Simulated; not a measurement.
C2H6ClNSi: molecular dynamics (part 1 of 2)

C2H6ClNSi, computed with RKS revPBE-d4/def2-SVP.

The geometry comes from this level: PBE0-D4/def2-TZVP.

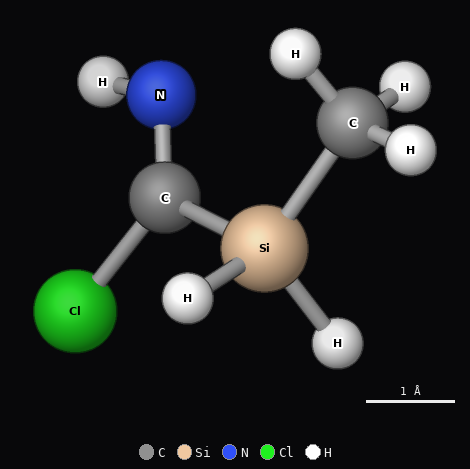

Fig. 1: The structure as given in the input (ball-and-stick view, seen at a tilt). Bond lengths as drawn: C–Cl 1.79 Å, C–H 1.09 Å, C–N 1.25 Å, C–Si 1.86 to 1.90 Å, H–N 1.02 Å and H–Si 1.49 Å.

**Input file**
```yaml
crystal:
  periodic: [false, false, false]
  atoms:
    - {symbol: C, position_ang: [-1.168381, 0.437227, 1.130895]}
    - {symbol: Si, position_ang: [-0.086014, 0.817318, -0.330913]}
    - {symbol: C, position_ang: [0.969663, -0.703707, -0.744897]}
    - {symbol: N, position_ang: [0.915914, -1.778460, -0.111105]}
    - {symbol: Cl, position_ang: [2.058655, -0.456130, -2.137881]}
    - {symbol: H, position_ang: [-1.787996, 1.299607, 1.387474]}
    - {symbol: H, position_ang: [-0.559217, 0.175505, 1.998088]}
    - {symbol: H, position_ang: [-1.822350, -0.408627, 0.910776]}
    - {symbol: H, position_ang: [0.863521, 1.928834, -0.068465]}
    - {symbol: H, position_ang: [-0.865265, 1.133155, -1.555266]}
    - {symbol: H, position_ang: [1.546573, -2.501620, -0.458005]}
basis:
  gaussian: {orbitals: def2-SVP}
hamiltonian: {xc: {name: revPBE}, dispersion: d4}
md: {timestep: 1 fs, n_steps: 50, ensemble: nvt_langevin, temperature: 1500, initial_velocities: maxwell_boltzmann, friction: 0.01, seed: 257}
```

Run as:
```bash
dft run in.yaml --threads 4 --pin off --events-out ev --progress --plain --max-ram 10444MiB
```

**What the program printed**
```
Functional definition: revPBE
  name "revPBE"
  cite "Zhang & Yang, Phys. Rev. Lett. 80, 890 (1998) doi:10.1103/PhysRevLett.80.890"
  cite "Perdew, Burke & Ernzerhof, Phys. Rev. Lett. 77, 3865 (1996) doi:10.1103/PhysRevLett.77.3865"
  parameter kappa = 1.245
  parameter beta = 0.06672455060314922
  exchange = pbe_x(kappa = kappa, mu = beta*pi^2/3)
  correlation = pbe_c(beta = beta)
1227 factors; their error is unknown
mean field evaluation 1: about -24035.0099 eV, gradient 7.4e1 eV
mean field evaluation 2: about -23978.2039 eV, gradient 1.5e2 eV
mean field evaluation 4: about -24047.2434 eV, gradient 1.8e1 eV
mean field evaluation 8: about -24047.9317 eV, gradient 1.4e-1 eV
mean field evaluation 16: about -24047.8577 eV, gradient 1.5e-3 eV
mean field -24047.85765577 eV, -883.7424686262 hartree, gradient 5.1e-5 eV, S^2 0.000000; 0 other end points of the search recorded, 0 dependent functions left out
the calculation of the forces begins
reference -24047.85770211 eV, -883.7424703290 hartree; 28, 28 occupied and 80, 80 virtual orbitals, 1227 factors
md step     0: t =     0.00 fs  T =  1363.6 K  F+E_penalty+E_count = -24048.62881132 eV  E_kin = 1.938900 eV  (29 SCF iters)
these checks for a lower state are left out or cut short: starts, cluster_reference, orbital_swaps, neighbouring_geometries, increment
1227 factors; their error is unknown
mean field -24047.65694981 eV, -883.7350928183 hartree, gradient 2.1e-5 eV, S^2 0.000000; 0 other end points of the search recorded, 0 dependent functions left out
the calculation of the forces begins
reference -24047.65699603 eV, -883.7350945166 hartree; 28, 28 occupied and 80, 80 virtual orbitals, 1227 factors
md step     1: t =     1.00 fs  T =  1137.6 K  F+E_penalty+E_count = -24048.42763640 eV  E_kin = 1.617477 eV  (31 SCF iters, 5 dispersion substeps)
[... from here on the SCF iterations and repeated set-up lines of each step are left out, up to the last step ...]
md step     2: t =     2.00 fs  T =   958.8 K  F+E_penalty+E_count = -24048.18803200 eV  E_kin = 1.363252 eV  (31 SCF iters, 5 dispersion substeps)
md step     3: t =     3.00 fs  T =  1035.3 K  F+E_penalty+E_count = -24048.31168043 eV  E_kin = 1.471997 eV  (31 SCF iters, 5 dispersion substeps)
md step     4: t =     4.00 fs  T =  1227.8 K  F+E_penalty+E_count = -24048.42313383 eV  E_kin = 1.745711 eV  (31 SCF iters, 5 dispersion substeps)
md step     5: t =     5.00 fs  T =  1166.0 K  F+E_penalty+E_count = -24048.29712867 eV  E_kin = 1.657947 eV  (31 SCF iters, 5 dispersion substeps)
md step     6: t =     6.00 fs  T =   958.8 K  F+E_penalty+E_count = -24048.04209591 eV  E_kin = 1.363263 eV  (31 SCF iters, 5 dispersion substeps)
md step     7: t =     7.00 fs  T =   784.0 K  F+E_penalty+E_count = -24047.75715358 eV  E_kin = 1.114674 eV  (32 SCF iters, 5 dispersion substeps)
md step     8: t =     8.00 fs  T =   688.2 K  F+E_penalty+E_count = -24047.61936144 eV  E_kin = 0.978541 eV  (32 SCF iters, 5 dispersion substeps)
md step     9: t =     9.00 fs  T =   816.9 K  F+E_penalty+E_count = -24047.76165710 eV  E_kin = 1.161563 eV  (31 SCF iters, 5 dispersion substeps)
md step    10: t =    10.00 fs  T =   978.4 K  F+E_penalty+E_count = -24047.95070416 eV  E_kin = 1.391119 eV  (31 SCF iters, 5 dispersion substeps)
md step    11: t =    11.00 fs  T =  1031.7 K  F+E_penalty+E_count = -24047.88817350 eV  E_kin = 1.466953 eV  (31 SCF iters, 5 dispersion substeps)
md step    12: t =    12.00 fs  T =   714.2 K  F+E_penalty+E_count = -24047.53605369 eV  E_kin = 1.015538 eV  (31 SCF iters, 5 dispersion substeps)
md step    13: t =    13.00 fs  T =   690.6 K  F+E_penalty+E_count = -24047.38450209 eV  E_kin = 0.981871 eV  (31 SCF iters, 5 dispersion substeps)
md step    14: t =    14.00 fs  T =   769.0 K  F+E_penalty+E_count = -24047.60909882 eV  E_kin = 1.093433 eV  (31 SCF iters, 5 dispersion substeps)
md step    15: t =    15.00 fs  T =   909.5 K  F+E_penalty+E_count = -24047.70047399 eV  E_kin = 1.293185 eV  (31 SCF iters, 5 dispersion substeps)
md step    16: t =    16.00 fs  T =   686.4 K  F+E_penalty+E_count = -24047.48196379 eV  E_kin = 0.976017 eV  (31 SCF iters, 5 dispersion substeps)
md step    17: t =    17.00 fs  T =   498.1 K  F+E_penalty+E_count = -24047.24018699 eV  E_kin = 0.708298 eV  (31 SCF iters, 5 dispersion substeps)
md step    18: t =    18.00 fs  T =   572.7 K  F+E_penalty+E_count = -24047.23991475 eV  E_kin = 0.814306 eV  (31 SCF iters, 5 dispersion substeps)
md step    19: t =    19.00 fs  T =   628.6 K  F+E_penalty+E_count = -24047.40323797 eV  E_kin = 0.893846 eV  (31 SCF iters, 5 dispersion substeps)
md step    20: t =    20.00 fs  T =   845.7 K  F+E_penalty+E_count = -24047.59325445 eV  E_kin = 1.202427 eV  (31 SCF iters, 5 dispersion substeps)
md step    21: t =    21.00 fs  T =   995.5 K  F+E_penalty+E_count = -24047.76118449 eV  E_kin = 1.415401 eV  (31 SCF iters, 5 dispersion substeps)
md step    22: t =    22.00 fs  T =  1119.7 K  F+E_penalty+E_count = -24047.85134105 eV  E_kin = 1.592114 eV  (32 SCF iters, 5 dispersion substeps)
md step    23: t =    23.00 fs  T =  1033.9 K  F+E_penalty+E_count = -24047.72480307 eV  E_kin = 1.470116 eV  (32 SCF iters, 5 dispersion substeps)
md step    24: t =    24.00 fs  T =   962.3 K  F+E_penalty+E_count = -24047.47540926 eV  E_kin = 1.368300 eV  (32 SCF iters, 5 dispersion substeps)
md step    25: t =    25.00 fs  T =  1082.2 K  F+E_penalty+E_count = -24047.44241575 eV  E_kin = 1.538780 eV  (32 SCF iters, 5 dispersion substeps)
md step    26: t =    26.00 fs  T =  1156.3 K  F+E_penalty+E_count = -24047.56435780 eV  E_kin = 1.644148 eV  (32 SCF iters, 5 dispersion substeps)
md step    27: t =    27.00 fs  T =  1199.2 K  F+E_penalty+E_count = -24047.60763511 eV  E_kin = 1.705132 eV  (31 SCF iters, 5 dispersion substeps)
md step    28: t =    28.00 fs  T =  1197.3 K  F+E_penalty+E_count = -24047.63500521 eV  E_kin = 1.702323 eV  (31 SCF iters, 5 dispersion substeps)
md step    29: t =    29.00 fs  T =  1019.5 K  F+E_penalty+E_count = -24047.60015712 eV  E_kin = 1.449554 eV  (31 SCF iters, 5 dispersion substeps)
md step    30: t =    30.00 fs  T =  1057.1 K  F+E_penalty+E_count = -24047.50098132 eV  E_kin = 1.503094 eV  (32 SCF iters, 5 dispersion substeps)
md step    31: t =    31.00 fs  T =  1095.5 K  F+E_penalty+E_count = -24047.43114952 eV  E_kin = 1.557636 eV  (32 SCF iters, 5 dispersion substeps)
md step    32: t =    32.00 fs  T =  1187.8 K  F+E_penalty+E_count = -24047.44710891 eV  E_kin = 1.688896 eV  (31 SCF iters, 5 dispersion substeps)
md step    33: t =    33.00 fs  T =  1182.3 K  F+E_penalty+E_count = -24047.50786517 eV  E_kin = 1.681048 eV  (31 SCF iters, 5 dispersion substeps)
md step    34: t =    34.00 fs  T =  1158.1 K  F+E_penalty+E_count = -24047.50182842 eV  E_kin = 1.646699 eV  (31 SCF iters, 5 dispersion substeps)
md step    35: t =    35.00 fs  T =   971.5 K  F+E_penalty+E_count = -24047.29522715 eV  E_kin = 1.381329 eV  (31 SCF iters, 5 dispersion substeps)
md step    36: t =    36.00 fs  T =   842.1 K  F+E_penalty+E_count = -24047.05005680 eV  E_kin = 1.197385 eV  (31 SCF iters, 5 dispersion substeps)
md step    37: t =    37.00 fs  T =   787.6 K  F+E_penalty+E_count = -24047.03464519 eV  E_kin = 1.119797 eV  (31 SCF iters, 5 dispersion substeps)
md step    38: t =    38.00 fs  T =   961.0 K  F+E_penalty+E_count = -24047.23538586 eV  E_kin = 1.366355 eV  (31 SCF iters, 5 dispersion substeps)
md step    39: t =    39.00 fs  T =  1018.2 K  F+E_penalty+E_count = -24047.27828793 eV  E_kin = 1.447807 eV  (30 SCF iters, 5 dispersion substeps)
md step    40: t =    40.00 fs  T =   866.3 K  F+E_penalty+E_count = -24047.08072513 eV  E_kin = 1.231783 eV  (32 SCF iters, 5 dispersion substeps)
md step    41: t =    41.00 fs  T =   757.8 K  F+E_penalty+E_count = -24046.84348953 eV  E_kin = 1.077545 eV  (32 SCF iters, 5 dispersion substeps)
md step    42: t =    42.00 fs  T =   772.4 K  F+E_penalty+E_count = -24046.74132420 eV  E_kin = 1.098294 eV  (32 SCF iters, 5 dispersion substeps)
md step    43: t =    43.00 fs  T =   876.4 K  F+E_penalty+E_count = -24046.84371114 eV  E_kin = 1.246144 eV  (32 SCF iters, 5 dispersion substeps)
md step    44: t =    44.00 fs  T =  1110.3 K  F+E_penalty+E_count = -24047.06050528 eV  E_kin = 1.578671 eV  (32 SCF iters, 5 dispersion substeps)
md step    45: t =    45.00 fs  T =  1122.6 K  F+E_penalty+E_count = -24047.16847774 eV  E_kin = 1.596241 eV  (32 SCF iters, 5 dispersion substeps)
md step    46: t =    46.00 fs  T =  1005.8 K  F+E_penalty+E_count = -24046.97809692 eV  E_kin = 1.430054 eV  (32 SCF iters, 5 dispersion substeps)
md step    47: t =    47.00 fs  T =   885.4 K  F+E_penalty+E_count = -24046.70881849 eV  E_kin = 1.258867 eV  (32 SCF iters, 5 dispersion substeps)
md step    48: t =    48.00 fs  T =   961.7 K  F+E_penalty+E_count = -24046.88212279 eV  E_kin = 1.367465 eV  (32 SCF iters, 5 dispersion substeps)
md step    49: t =    49.00 fs  T =  1216.1 K  F+E_penalty+E_count = -24047.23572645 eV  E_kin = 1.729066 eV  (32 SCF iters, 5 dispersion substeps)
these checks for a lower state are left out or cut short: starts, cluster_reference, orbital_swaps, neighbouring_geometries, increment
1227 factors; their error is unknown
mean field -24046.49877879 eV, -883.6925308183 hartree, gradient 8.9e-6 eV, S^2 0.000000; 0 other end points of the search recorded, 0 dependent functions left out
the calculation of the forces begins
reference -24046.49882356 eV, -883.6925324636 hartree; 28, 28 occupied and 80, 80 virtual orbitals, 1227 factors
1227 factors; their error is unknown
mean field evaluation 416: about -24034.2005 eV, gradient 7.1e1 eV
mean field -24046.49877879 eV, -883.6925308183 hartree, gradient 1.4e-5 eV, S^2 0.000000; 1 other end points of the search recorded, 0 dependent functions left out
the calculation of the forces begins
reference -24046.49882356 eV, -883.6925324636 hartree; 28, 28 occupied and 80, 80 virtual orbitals, 1227 factors
md step    50: t =    50.00 fs  T =  1188.4 K  F+E_penalty+E_count = -24047.27223856 eV  E_kin = 1.689797 eV  (31 SCF iters, 5 dispersion substeps)
```

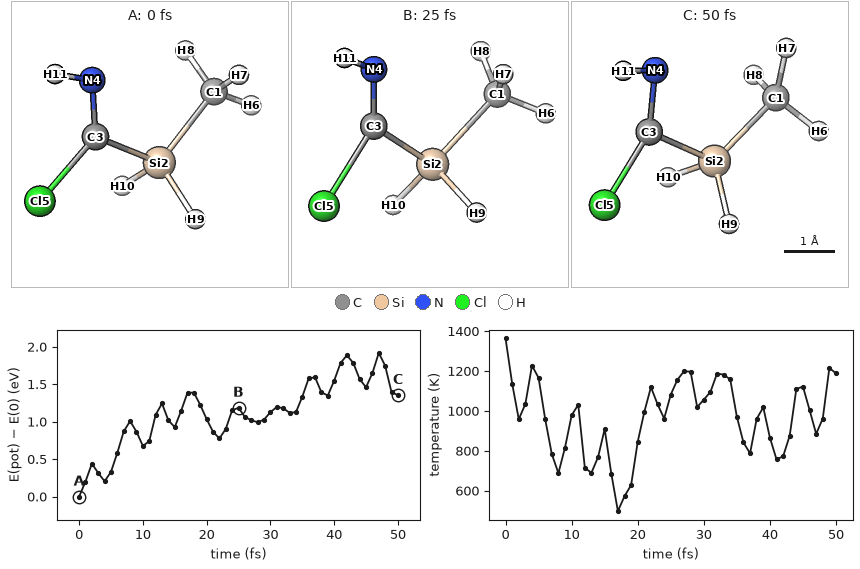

Fig. 2: Frames of the molecular dynamics (ball-and-stick, seen at a tilt) above the curves, on which the letters mark them. The trajectory kept here has 51 frames over 50 fs. The temperature starts at 1364 K, ranges from 498 to 1364 K and averages 1026 K over the second half. The potential energy ends 1.357 eV above its first value. After an unweighted best fit of the last frame on the first, the root-mean-square displacement is 0.41 Å, and H7 has moved furthest (0.76 Å).

```
Total energy: -24047.27228333 eV, -883.7209565859 hartree
Atom 0 at    -1.121111     0.415457     1.096450 Å, force    -0.977584    -0.992003     0.763215 eV/Å
Atom 1 at     0.066687     0.682516    -0.297371 Å, force    -0.972585    -0.687225    -1.530159 eV/Å
Atom 2 at     0.781075    -0.872733    -1.005736 Å, force    -0.424853    -4.450094     3.421258 eV/Å
Atom 3 at     0.576642    -2.087349    -0.351102 Å, force     1.911457     4.161141    -3.365697 eV/Å
Atom 4 at     2.021069    -0.295011    -2.162064 Å, force     0.253884    -1.083387    -0.404177 eV/Å
Atom 5 at    -0.985151     1.399003     1.624970 Å, force    -0.827834    -0.631799     0.460830 eV/Å
Atom 6 at    -1.222805    -0.558652     1.755000 Å, force     1.159850     1.744629    -0.806751 eV/Å
Atom 7 at    -2.106968     0.321643     0.568018 Å, force     0.135581     0.745553     0.219155 eV/Å
Atom 8 at     1.286269     1.478540    -0.235465 Å, force     0.432563     0.725503     0.717347 eV/Å
Atom 9 at    -0.636299     1.112975    -1.581530 Å, force    -0.170445     0.468819     0.467604 eV/Å
Atom 10 at     1.317952    -2.746986    -0.709144 Å, force    -0.520033    -0.001136     0.057374 eV/Å
Dipole moment:    -0.046219     0.111424     0.184468 e Å
```

**Trajectory as extended XYZ (Å, eV, eV/Å), 19 of the 51 frames kept, from step=0 to step=50**
```
11
Properties=species:S:1:pos:R:3:forces:R:3 step=0 time_fs=0.0 energy=-24048.62881 temperature=1363.6
C    -1.1684    0.4372    1.1309    0.0540   0.0601  -0.0952
Si   -0.0860    0.8173   -0.3309    0.0760   0.0347  -0.1066
C     0.9697   -0.7037   -0.7449   -0.0653   0.8054  -0.3497
N     0.9159   -1.7785   -0.1111   -0.5287  -0.8587   1.0663
Cl    2.0587   -0.4561   -2.1379    0.4246   0.1891  -0.5939
H    -1.7880    1.2996    1.3875   -0.3299   0.4354   0.1495
H    -0.5592    0.1755    1.9981    0.3186  -0.1443   0.4388
H    -1.8223   -0.4086    0.9108   -0.3256  -0.4422  -0.1157
H     0.8635    1.9288   -0.0685    0.1948   0.2712   0.0615
H    -0.8653    1.1332   -1.5553   -0.1868   0.0955  -0.2669
H     1.5466   -2.5016   -0.4580    0.3685  -0.4460  -0.1883
11
Properties=species:S:1:pos:R:3:forces:R:3 step=3 time_fs=3.0 energy=-24048.31168 temperature=1035.3
C    -1.1733    0.4287    1.1475   -3.1238   0.6440  -3.2529
Si   -0.0878    0.8198   -0.3314    1.1314  -0.1759   0.4352
C     0.9741   -0.7266   -0.7372   -0.3857  -0.4716   0.2541
N     0.8853   -1.8312   -0.1060    1.4691  -1.1805  -0.9606
Cl    2.0617   -0.4224   -2.1505    0.1650  -0.0712  -0.0795
H    -1.7850    1.3166    1.4466    0.2386  -0.4224   0.1433
H    -0.5148    0.1045    1.8479    2.3509  -1.0191   3.0608
H    -1.8434   -0.4558    0.8992    0.3569   0.7635   0.1693
H     1.0017    1.8131    0.0239   -0.2914   0.0895  -0.0130
H    -0.6658    1.1874   -1.6224   -0.5569   0.2805  -0.5171
H     1.5749   -2.6057   -0.4990   -1.3542   1.5632   0.7605
11
Properties=species:S:1:pos:R:3:forces:R:3 step=6 time_fs=6.0 energy=-24048.04210 temperature=958.8
C    -1.1963    0.4204    1.1493    2.2154  -0.5832   1.0663
Si   -0.0909    0.8228   -0.3422    1.5320  -0.2231  -0.0362
C     0.9729   -0.7502   -0.7301   -0.9013  -1.5610   0.8130
N     0.8659   -1.8859   -0.1017    0.2745   2.1513  -1.1749
Cl    2.0660   -0.3904   -2.1651   -0.0427  -0.3542   0.3415
H    -1.7682    1.3109    1.5277    0.3572  -0.5761   0.1280
H    -0.2936   -0.0140    1.9329   -2.5317   1.2332  -1.6878
H    -1.8507   -0.4354    0.9004   -0.1437   0.0023   0.1650
H     1.1207    1.6659    0.0915   -0.6704   0.1901  -0.0932
H    -0.5076    1.2496   -1.7454   -0.3547   0.0448   0.5417
H     1.5041   -2.5933   -0.4869    0.2654  -0.3242  -0.0634
```

Cost: the run behind this (11 atoms in its input) took 49 s of wall time on 4 threads of Intel Xeon Platinum 8488C. The host was shared, so the time is rough. The program was a development build.
